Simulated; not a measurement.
# BAs: how the functional changes the phonons

BAs in the cubic space group F4̄3m. Each set was computed in Quantum ESPRESSO at the lattice constants that its functional gives at zero pressure. All runs share their settings: phonons from the forces in 3 × 3 × 3 supercells with displaced atoms (a plane-wave cutoff of 544 eV and 9 × 9 × 9 k-points for the unit cell).

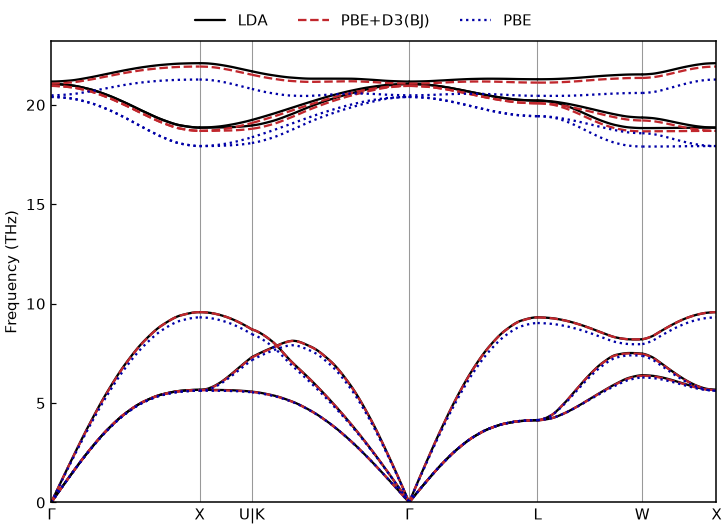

| functional | lattice constants | highest frequency on the path |
| --- | --- | --- |
| LDA | a = 4.748 Å | 22.09 THz |
| PBE+D3(BJ) | a = 4.775 Å | 21.92 THz |
| PBE | a = 4.819 Å | 21.27 THz |

The larger the cell, the lower the top of the spectrum: from LDA to PBE the volume grows by 4.6 % and the highest frequency falls by 3.7 %.

Measured cost of this study's runs, whether or not they are used above (BAs, cutoff 40 Ry), on shared hosts:

| program | run | level | atoms | k-mesh | supercell | hardware | runs | wall time |
| --- | --- | --- | --- | --- | --- | --- | --- | --- |
| Quantum ESPRESSO's pw.x | SCF | LDA | 2 | 6×6×6 to 12×12×12 | – | 8 MPI ranks of Arm Neoverse V2 | 2 | 1.1 to 2.1 s each |
| Quantum ESPRESSO's pw.x | cell relaxation | LDA | 2 | 10×10×10 | – | 8 MPI ranks of Arm Neoverse V2 | 1 | 5.1 s |
| Quantum ESPRESSO's ph.x | phonons by linear response | LDA | 2 | 12×12×12 | – | 8 MPI ranks of Arm Neoverse V2 | 1 | 17 s |
| Quantum ESPRESSO's pw.x | SCF | LDA | 54 in the unit cell | 3×3×3 | 3×3×3 | 4 MPI ranks of Arm Neoverse V2 | 1 | 16 min |
| Quantum ESPRESSO's pw.x | SCF | PBE+D3(BJ) | 2 | 6×6×6 to 12×12×12 | – | 8 MPI ranks of Arm Neoverse V2 | 2 | 1.2 to 1.9 s each |
| Quantum ESPRESSO's pw.x | cell relaxation | PBE+D3(BJ) | 2 | 10×10×10 | – | 8 MPI ranks of Arm Neoverse V2 | 1 | 3.8 s |
| Quantum ESPRESSO's d3hess.x | Hessian of the dispersion term | PBE+D3(BJ) | 2 | 12×12×12 | – | 1 thread of Arm Neoverse V2 | 1 | 2 s |
| Quantum ESPRESSO's ph.x | phonons by linear response | PBE+D3(BJ) | 2 | 12×12×12 | – | 8 MPI ranks of Arm Neoverse V2 | 1 | 16 s |
| Quantum ESPRESSO's pw.x | SCF | PBE+D3(BJ) | 54 in the unit cell | 3×3×3 | 3×3×3 | 4 MPI ranks of Arm Neoverse V2 | 2 | 11 to 12 min each |
| Quantum ESPRESSO's pw.x | SCF | PBE | 2 | 6×6×6 to 12×12×12 | – | 8 MPI ranks of Arm Neoverse V1 | 2 | 1.2 to 2.2 s each |
| Quantum ESPRESSO's pw.x | cell relaxation | PBE | 2 | 10×10×10 | – | 8 MPI ranks of Arm Neoverse V1 | 1 | 4.9 s |
| Quantum ESPRESSO's ph.x | phonons by linear response | PBE | 2 | 12×12×12 | – | 8 MPI ranks of Arm Neoverse V1 | 1 | 19 s |
| Quantum ESPRESSO's pw.x | SCF | PBE | 54 in the unit cell | 3×3×3 | 3×3×3 | 4 MPI ranks of Arm Neoverse V1 | 2 | 15 min each |

Each time is that of one step. Some steps read the files of earlier runs, which need not all be listed here.

[This study's Quantum ESPRESSO runs used version 7.5.]
